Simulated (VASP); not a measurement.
# Atoms in BN

BN, hexagonal, space group P6₃/mmc (No. 194); a = 2.507 Å and c = 6.620 Å. This is the relaxed structure, by PBE with D3(BJ) dispersion in VASP.

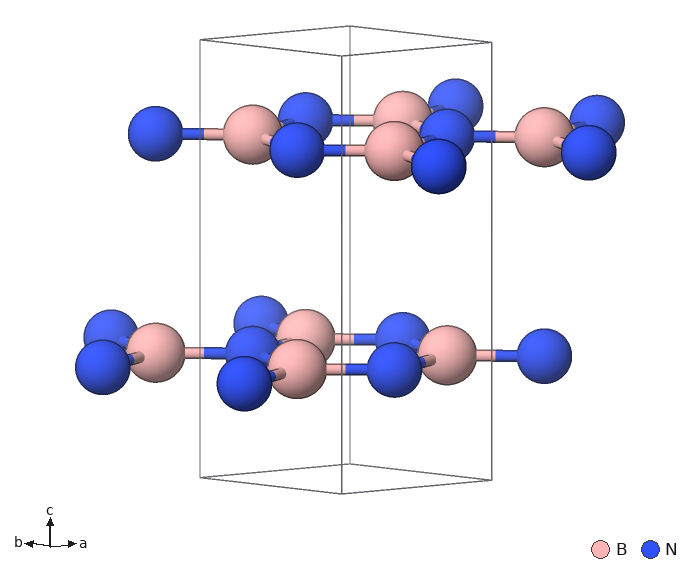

The frame is the conventional cell. Atoms beyond the cell are drawn where they complete the neighbours of those inside.

Each B has three N neighbours, 1.45 Å away, in a flat triangle. Each N is bound to three B. The bonds drawn link the atoms into layers; none run from one layer to the next.

With 2 formula units in a cell of 36.0 Å³ the density is 2.29 g/cm³. The relaxed cell's volume is 0.5 % larger than the measured one.

The run (VASP, cell relaxation, PBE+D3(BJ), BN, 4 atoms, k-mesh 9×9×3, cutoff 560 eV) took 24 s on 4 MPI ranks of AMD EPYC 7R43 (Zen 3), shared host.
